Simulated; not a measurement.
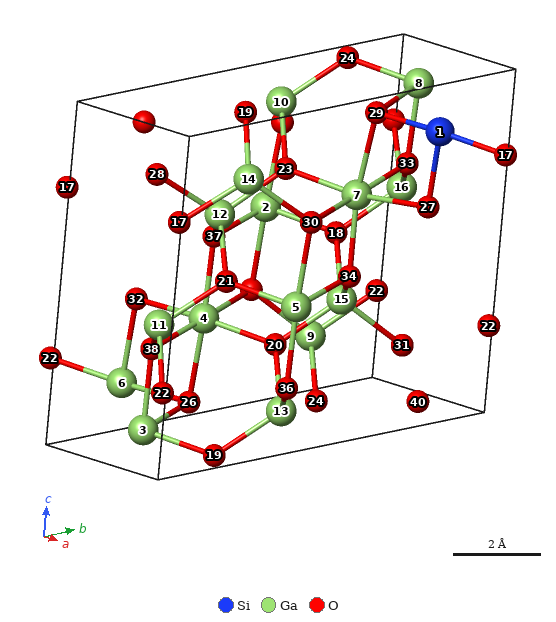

The structure as given in the input (ball-and-stick view of the cell of the calculation, seen slightly off an axis; atoms are numbered from 1 in the order of the input).

Run report: Ga$_{15}$SiO$_{24}$ (charge +1), single-point calculation (part 1 of 2)

Ga$_{15}$SiO$_{24}$ (defect cell, 40 atoms in the cell, total charge +1), computed with DFT, PBE, plane waves, PAW, spin-polarised.

The structure derives from a Materials Project entry. Figures and captions count atoms from 1; the log counts them from 0 in places.

Output
```
Engine: dft, x86_64-unknown-linux-gnu
Pseudopotentials: kind: paw
Pseudopotential: Si, paw, valence charge 4, recommended cutoff 420 eV (normal), Si.paw
Pseudopotential: Ga, paw, valence charge 13, recommended cutoff 420 eV (normal), Ga.paw
Pseudopotential: O, paw, valence charge 6, recommended cutoff 420 eV (normal), O.paw
Functional definition: PBE
  parameter kappa = 0.804
  parameter beta = 0.06672455060314922
  exchange = pbe_x(kappa = kappa, mu = beta*pi^2/3)
  correlation = pbe_c(beta = beta)
Crystal: 40 atoms, lattice volume = 438.553 Å³
Basis set: ecut = 420 eV, 8573 PW (Γ), exchange–correlation on 108×108×120 points (8 copies of the dense FFT grid, shifted against one another)
Bands: 212, of which v1, the nominal top of the filled ones, is band 171 counted from 1 (170 counted from 0)
Symmetry: 1 space group operations
Space group: P1 (ITA 1), of the structure as read, at distance tolerance 7.6e-5 Å
Magnetic group: BNS 1.1 (UNI 1), of the structure as read, at distance tolerance 7.6e-5 Å
k-points: 4 of 8 (time reversal used)
Non-local potential: Si, projectors of the file, l = 0: 2, l = 1: 2, l = 2: 2
Non-local potential: Ga, projectors of the file, l = 0: 2, l = 1: 2, l = 2: 3, l = 3: 1
Non-local potential: O, projectors of the file, l = 0: 2, l = 1: 2, l = 2: 1
PAW form: soft (Blöchl's): semilocal exchange-correlation on the pseudo side does not see the compensation charge
PAW one-centre angular grid: Si, 110 points (default); XC on 64 Gauss nodes
PAW one-centre angular grid: Ga, 590 points (default); XC on 64 Gauss nodes
PAW one-centre angular grid: O, 110 points (default); XC on 64 Gauss nodes
Initial density: superposition of atomic densities (chi_scale 0.1, normalization cell, long waves kept (reshape's long-wave potential 0.31 eV rms))
Starting moments: Σ|m| = 1.001 μB on 7 of 40 sites
Initial wavefunctions: pseudopotential atomic-orbital guess
Functional: x = pbe(κ = 0.804, μ = 0.2195149727645171), c = pbe(β = 0.06672455060314922)
SCF iter   1: F=—  HF=-71036.983775 eV  |F-HF|=—  |Δ(HF+E_count)|=         —  Δρ=5.91e-2 (↑5.86e-2 ↓5.91e-2)  dr2=3.42e1  dr2_m=8.59e-2  M=0.000 μB ∫|m|=0.210 μB  β_m=0.30  ethr=3.10e-3  ⟨swp⟩=6.0  Hψ=5892  notcnv=0  defer=27
preconditioner: auto → Resta (q_TF=auto, 2.618 Å⁻¹)  ε∞=4.1  [insulator: Δε(μ)=2.650 eV  Ē_g=18.651 eV  σ=0.010 eV  W_gap=1.00  n_scr=130 (ndim 8)  ℏωp=32.8 eV  f_vac=0.000  D(μ)=0.00/eV (n_scr^D=0)  ε∞_Penn≈4.1]
spin=Collinear: Resta preconditioning applied to the charge; magnetization (m = ρ↑ − ρ↓) channel mixes plain (no charge-response kernel on spin).
SCF iter   2: F=—  HF=-71029.324219 eV  |F-HF|=—  |Δ(HF+E_count)|=    7.66e0  Δρ=3.79e-2 (↑3.76e-2 ↓3.79e-2)  dr2=1.38e1  dr2_m=4.76e-2  M=0.000 μB ∫|m|=0.159 μB  β_m=0.30  ethr=3.10e-3  ⟨swp⟩=3.0  Hψ=3010  notcnv=0  defer=280
SCF iter   3: F=—  HF=-71024.544603 eV  |F-HF|=—  |Δ(HF+E_count)|=    4.78e0  Δρ=1.18e-2 (↑1.18e-2 ↓1.14e-2)  dr2=1.20e0  dr2_m=2.65e-2  M=0.000 μB ∫|m|=0.119 μB  β_m=0.30  ethr=3.10e-3  ⟨swp⟩=3.2  Hψ=2668  notcnv=0  defer=280
SCF iter   4: F=—  HF=-71024.071669 eV  |F-HF|=—  |Δ(HF+E_count)|=   4.73e-1  Δρ=3.75e-3 (↑3.75e-3 ↓3.24e-3)  dr2=1.11e-1  dr2_m=1.46e-2  M=0.000 μB ∫|m|=0.093 μB  β_m=0.30  ethr=3.52e-4  ⟨swp⟩=2.2  Hψ=3180  notcnv=0  defer=278
SCF iter   5: F=—  HF=-71024.135975 eV  |F-HF|=—  |Δ(HF+E_count)|=   6.43e-2  Δρ=2.94e-3 (↑2.92e-3 ↓2.94e-3)  dr2=5.81e-2  dr2_m=8.15e-3  M=0.000 μB ∫|m|=0.073 μB  β_m=0.30  ethr=3.24e-5  ⟨swp⟩=3.2  Hψ=2628  notcnv=0  defer=278
SCF iter   6: F=—  HF=-71024.182586 eV  |F-HF|=—  |Δ(HF+E_count)|=   4.66e-2  Δρ=1.56e-3 (↑1.06e-3 ↓1.56e-3)  dr2=9.86e-3  dr2_m=4.57e-3  M=0.000 μB ∫|m|=0.058 μB  β_m=0.30  ethr=1.70e-5  ⟨swp⟩=2.4  Hψ=2585  notcnv=0  defer=278
SCF iter   7: F=—  HF=-71024.187360 eV  |F-HF|=—  |Δ(HF+E_count)|=   4.77e-3  Δρ=8.59e-4 (↑8.59e-4 ↓8.48e-4)  dr2=7.70e-4  dr2_m=2.59e-3  M=0.000 μB ∫|m|=0.045 μB  β_m=0.30  ethr=2.88e-6  ⟨swp⟩=2.0  Hψ=2836  notcnv=0  defer=278
Mixer restart at iter 7: flushing history
spin-set hold released at iteration 7 (site moments contracting): the magnetisation degrees of freedom join the quasi-Newton model from the next iteration; the mixer history was flushed
SCF iter   8: F=—  HF=-71024.188775 eV  |F-HF|=—  |Δ(HF+E_count)|=   1.41e-3  Δρ=6.46e-4 (↑6.46e-4 ↓6.40e-4)  dr2=4.08e-4  dr2_m=1.48e-3  M=0.000 μB ∫|m|=0.036 μB  β_m=0.65  ethr=2.25e-7  ⟨swp⟩=3.0  Hψ=3064  notcnv=0  defer=278
SCF iter   9: F=—  HF=-71024.190825 eV  |F-HF|=—  |Δ(HF+E_count)|=   2.05e-3  Δρ=7.58e-5 (↑7.58e-5 ↓7.16e-5)  dr2=5.07e-5  dr2_m=5.66e-6  M=0.000 μB ∫|m|=0.005 μB  β_m=0.70  ethr=1.19e-7  ⟨swp⟩=2.0  Hψ=2836  notcnv=0  defer=278
SCF iter  10: F=—  HF=-71024.191253 eV  |F-HF|=—  |Δ(HF+E_count)|=   4.28e-4  Δρ=3.38e-5 (↑2.62e-5 ↓3.38e-5)  dr2=1.17e-5  dr2_m=9.96e-7  M=0.000 μB ∫|m|=0.002 μB  β_m=0.70  ethr=1.48e-8  ⟨swp⟩=2.0  Hψ=2774  notcnv=0  defer=278
SCF iter  11: F=—  HF=-71024.191256 eV  |F-HF|=—  |Δ(HF+E_count)|=   3.09e-6  Δρ=1.25e-5 (↑1.25e-5 ↓9.55e-6)  dr2=1.48e-6  dr2_m=8.79e-8  M=0.000 μB ∫|m|=0.001 μB  β_m=0.85  ethr=3.41e-9  ⟨swp⟩=2.0  Hψ=2759  notcnv=0  defer=278
SCF iter  12: F=—  HF=-71024.191258 eV  |F-HF|=—  |Δ(HF+E_count)|=   1.42e-6  Δρ=6.23e-6 (↑5.45e-6 ↓6.23e-6)  dr2=5.44e-7  dr2_m=6.20e-9  M=0.000 μB ∫|m|=0.000 μB  β_m=0.83  ethr=4.33e-10  ⟨swp⟩=2.0  Hψ=2782  notcnv=0  defer=278
SCF iter  13: F=-71024.191258 eV  HF=-71024.191258 eV  |F-HF|=1.61e-8  |Δ(HF+E_count)|=   8.06e-8  Δρ=1.97e-6 (↑1.90e-6 ↓1.97e-6)  dr2=4.77e-8  dr2_m=2.13e-10  M=0.000 μB ∫|m|=0.000 μB  ethr=2.92e-11  ⟨swp⟩=10.8  Hψ=9117  notcnv=0
SCF 1 converged in 13 iterations: F = -71024.191258 eV  dr2 = 4.77e-8
  greatest PAW one-centre occupation: 0.998 electrons in one spin orbital (limit 2), on the Ga atom at site 4 (counted from 0), in its partial waves of l = 2
```

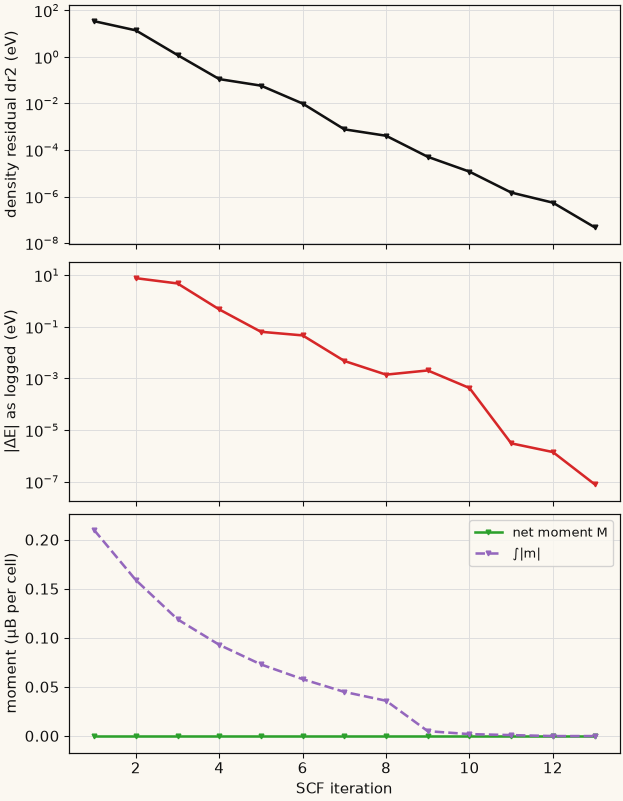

Convergence of the self-consistent field: density residual dr2, size of the energy change and magnetic moment against the SCF iteration. The residual falls at every step. The net moment stays at 0.0 μB per cell, and ∫|m| falls to zero.

```
WARN: the starting moments were not kept: the SCF closed with an absolute magnetisation of 2.1e-5 μB, where they sum to 1.001 μB in size (7 sites). That is at most 0.1 of that sum. Measured as dr2_m measures the in/out step, that magnetisation stands 3.4e-11 eV from none, at or under the dr2_threshold of 1.0e-7 eV: it is no larger than a step whose dr2_m would equal this threshold. The system may hold no moment; this SCF shows only that its start led to no more than that. To try another start: raise the starting moments (crystal.atoms[].spin, magnetization.per_species, magnetization.initial_magnetization, or on a non-collinear deck that types none of these the spinor_matrix: blocks that start its atoms; where the total moment is fixed, keep their sum and leave initial_magnetization as it is; typed ones take the place of any that the run laid by itself, positive ones on a crystal's lanthanoids without a Hubbard term where scf.initial_density.shell_occupations: [] is typed) or, if the notice of its spin-set hold's release reads "site moments contracting" or "site moments show no strong build", lengthen the hold (scf.mixing.spin_hold: { on: { confirm: 4 } }). Each may lead to a state that holds a moment. A second SCF, from the converged charge density, with the starting moments and any scf.initial_density.shell_occupations laid on it anew, would have followed, and was not run: the deck does not ask for one (magnetization.retry_lost_moments is false, the default). To let it run, set magnetization.retry_lost_moments: true and run the deck again, where that key's refused combinations let it; where memory then withholds it, that run's warning says so.
SCF converged after 13 iterations
Magnetization: 0.0000 μB (171.0000 up, 171.0000 down)
Absolute magnetization: 0.0000 μB (∫|ρ↑−ρ↓|, with the PAW one-centre terms)
Spin contamination: 0.0000 ħ² per cell (⟨S²⟩ above its minimum at these occupations)
Per-site moments (μB) at R_I (Å): [(-3.2484650095861086e-7, 0.7425855164581262), (8.684215122172866e-8, 0.808087503985623), (8.653813071227195e-8, 0.8088019474508955), (4.894948591590172e-9, 0.8153951437199257), (9.601209427696464e-9, 0.8072296174561315), (9.615444608893455e-9, 0.8089478423360296), (7.567070678021504e-8, 0.80817508747536), (7.56066274132259e-8, 0.8053623337812377), (4.540480279348761e-8, 0.7679103014543418), (4.6035688590021574e-8, 0.7669531144509355), (3.333209885656746e-8, 0.7682693099137426), (3.342544054530654e-8, 0.7667651377525585), (2.9355500002026213e-8, 0.7647206872671385), (4.759854416933937e-8, 0.7672506099776765), (-4.5304619740975024e-9, 0.7693442740538816), (4.468092600542222e-8, 0.7672462154724562), (-1.511449604254763e-6, 0.7518531981321921), (5.319547078304423e-8, 0.7672462154724562), (5.7117697528293286e-8, 0.7672506099776765), (2.3617844588276558e-8, 0.769178339493173), (-2.5757712314688657e-8, 0.7667651377525585), (2.464896892667606e-8, 0.7691662924359556), (2.4310049669830005e-8, 0.7700732656908812), (-1.5899966118999274e-8, 0.7669531144509355), (1.1507559108784583e-8, 0.7841423510394332), (1.1217702543298761e-9, 0.7835340111230382), (-1.141318614212634e-6, 0.7890878474125983), (-1.1704157335269397e-6, 0.7901905093858268), (-1.2024709060747924e-6, 0.7742314019997332), (-6.670188203400229e-8, 0.7874780946677918), (-8.347717427085727e-8, 0.7887629342530421), (-1.7121086004518682e-8, 0.7821430439392919), (-8.006110589350234e-8, 0.7705908453522654), (-3.755111463825219e-8, 0.7723467759614945), (-6.082722631323878e-8, 0.770807880066695), (-3.4179353932869024e-8, 0.7647206872671385), (1.732995978886707e-8, 0.7683937096624834), (2.6015975542825437e-8, 0.7690398198252052), (-1.3855270109769109e-6, 0.7425855164581262), (-1.3757775902238605e-6, 0.7426939788073932)]
Free energy (F): -71024.191258 eV
Harris-Foulkes:  -71024.191258 eV  (|F-HF|=1.61e-8)
Internal energy: -71024.191258 eV  (E = F + TS)
E sigma→0 (E₀):  -71024.191258 eV
Fermi energy:    8.853243 eV
--- Per-component energies (eV) ---
  E_band       = -584.485169
  E_kinetic    = 5965.657321
  E_local      = -35582.003994  (includes V_loc(G=0)·N_el)
  E_nonlocal   = 7663.787833
  E_hartree    = 15881.639757
  E_xc         = -2818.849034
  E_vxc        = -3126.741370  (∫ρ·V_xc dr)
  E_paw        = -34281.154468  (= ΣΔE_a)
  E_vpaw       = -7268.540270  (= ΣTr[D̂ρ^β])
  E_aug_tail   = 0.057338  (compensation charges beyond the density's cutoff)
  E_ewald      = -27853.326010
  E_smearing   = -0.000000  (= −TS)
  E_closure    = 0.000000  (closes the sum)
  E_deformation_potential = 16.307186  (in the stress; not in F)
  Σ components = -71024.191258   (vs F -71024.191258, Δ=0.00e0)
--- Forces (eV/Å), atoms counted from 1 ---
  atom   1  Si     0.02061728     0.00112345     0.02625106
  atom   2  Ga     0.04858059     0.00393660     0.01108979
  atom   3  Ga     0.04126350    -0.00718286     0.01454876
  atom   4  Ga     0.04052341    -0.00682013     0.01866432
  atom   5  Ga    -0.03929783    -0.01574674    -0.03191213
  atom   6  Ga    -0.03158536     0.01782829    -0.02523567
  atom   7  Ga    -0.02399886     0.02400901    -0.01349138
  atom   8  Ga    -0.04256204    -0.01530972     0.00378146
  atom   9  Ga     0.10539575    -0.02479138     0.01433500
  atom  10  Ga     0.10711475     0.03469469     0.01247534
  atom  11  Ga     0.09967541     0.01675180     0.00703550
  atom  12  Ga     0.09707959    -0.02697900     0.01886368
  atom  13  Ga    -0.06414809    -0.00573450    -0.00041979
  atom  14  Ga    -0.10423283     0.05369062    -0.00759089
  atom  15  Ga    -0.09140355     0.00191405    -0.01630205
  atom  16  Ga    -0.08986230    -0.04509319    -0.00103504
  atom  17  O      0.18823766     0.00678791     0.03652042
  atom  18  O      0.05470779    -0.00074767     0.00975795
  atom  19  O      0.05203699    -0.02618017     0.00671508
  atom  20  O      0.05871308     0.01391767     0.01296199
  atom  21  O     -0.08806083     0.00941103    -0.01198656
  atom  22  O     -0.09498918    -0.00091741    -0.01714136
  atom  23  O     -0.09076911    -0.00802542    -0.02073863
  atom  24  O     -0.10055944     0.00511499    -0.02822699
  atom  25  O     -0.02412734     0.00521520    -0.04953005
  atom  26  O     -0.02168005    -0.00146619    -0.06118486
  atom  27  O     -0.03039808    -0.05106835    -0.08056864
  atom  28  O     -0.01298250     0.04136678    -0.07378703
  atom  29  O     -0.02557520    -0.01807602    -0.00596071
  atom  30  O      0.02283257    -0.00549843     0.06049758
  atom  31  O      0.03561682     0.01355242     0.03784615
  atom  32  O      0.02461315     0.00504618     0.07520475
  atom  33  O      0.00134897    -0.00341470    -0.02256611
  atom  34  O     -0.00288489     0.02578172     0.00126032
  atom  35  O      0.00057079    -0.01842614    -0.03933896
  atom  36  O      0.00036742    -0.01633863     0.00766911
  atom  37  O     -0.00748378     0.01330510     0.00898329
  atom  38  O      0.00157259     0.00261888     0.00567681
  atom  39  O     -0.00606710    -0.06452590     0.05277153
  atom  40  O     -0.00820346     0.06627623     0.06410496
  max |Σ_I F_I| component: 3.70e-6 eV/Å
--- Band table (eV; the first three rows and the last of 8) ---
  k-point 0 ↑: bands = ["-11.4597", "-10.7295", "-10.5117", "-10.3834", "-10.2446", "-10.2051", "-10.1717", "-10.1001", "-10.0437", "-9.9819", "-9.9402", "-9.8836", "-9.8257", "-9.7630", "-9.7405", "-9.6898", "-9.6688", "-9.5972", "-9.5825", "-9.5271", "-9.5124", "-9.4873", "-9.4608", "-9.4242", "-5.5309", "-5.5151", "-5.4983", "-5.4883", "-5.4797", "-5.4539", "-5.4399", "-5.4276", "-5.4227", "-5.4149", "-5.4051", "-5.4009", "-5.3924", "-5.3863", "-5.3831", "-5.3776",
      "-5.3653", "-5.3577", "-5.3494", "-5.3435", "-5.3370", "-5.3323", "-5.3261", "-5.3201", "-5.3141", "-5.3062", "-5.2987", "-5.2946", "-5.2825", "-5.2784", "-5.2718", "-5.2675", "-5.2522", "-5.2500", "-5.2451", "-5.2407", "-5.2288", "-5.2223", "-5.2135", "-5.2085", "-5.2063", "-5.1929", "-5.1831", "-5.1706", "-5.1686", "-5.1663", "-5.1492", "-5.1433", "-5.1354", "-5.1282", "-5.1201", "-5.1105", "-5.0933", "-5.0803", "-5.0713", "-5.0635",
      "-5.0500", "-5.0368", "-5.0344", "-5.0017", "-4.9972", "-4.9881", "-4.9686", "-4.9584", "-4.9145", "-4.8554", "-4.7944", "-4.7641", "-4.6596", "-4.6006", "-4.5854", "-4.5272", "-4.4573", "-4.4013", "-4.3509", "0.0124", "0.8083", "0.9601", "1.2128", "1.3719", "1.5823", "1.6436", "1.7001", "1.9535", "2.1352", "2.2749", "2.3555", "2.4828", "2.5615", "2.5964", "2.7707", "2.9892", "3.1497", "3.3012", "3.4756", "3.6236",
      "3.6730", "3.7628", "3.8420", "3.8889", "4.1077", "4.1857", "4.2327", "4.3079", "4.4370", "4.4775", "4.5950", "4.6827", "4.7585", "4.8786", "4.9335", "4.9782", "5.0399", "5.1907", "5.2329", "5.3053", "5.3707", "5.3991", "5.5054", "5.6177", "5.6525", "5.7723", "5.8368", "5.9265", "5.9538", "6.0177", "6.1074", "6.1667", "6.2777", "6.3373", "6.3510", "6.4288", "6.4830", "6.5600", "6.6094", "6.6439",
      "6.6979", "6.7961", "6.8142", "6.8445", "6.8886", "6.9343", "6.9773", "7.1742", "7.3427", "7.3828", "7.4437", "10.2627", "12.5836", "12.7498", "12.9401", "13.0193", "13.0728", "13.2333", "13.3743", "13.5067", "13.7062", "13.8137", "13.9505", "14.1937", "14.2606", "14.5325", "15.0057", "15.0716", "15.1887", "15.3657", "15.5666", "15.8866", "16.0460", "16.1042", "16.1919", "16.4495", "16.5853", "16.7808", "16.9975", "17.1012",
      "17.2613", "17.4081", "17.5465", "17.7854", "18.0113", "18.0578", "18.2059", "18.3889", "18.4742", "18.6319", "18.7978", "18.8862"]
```

The run behind this (40 atoms in its input) took 1.9 min (wall time) on 4 threads of AMD EPYC (Zen 3), with a peak memory of 2.2 GiB. Command: `dft run input.yaml --threads 4 --pin off --max-ram 8192MiB --backend cpu --events-out ev --progress --plain --runs-dir out`. The host was shared with other jobs. The program was a development build.
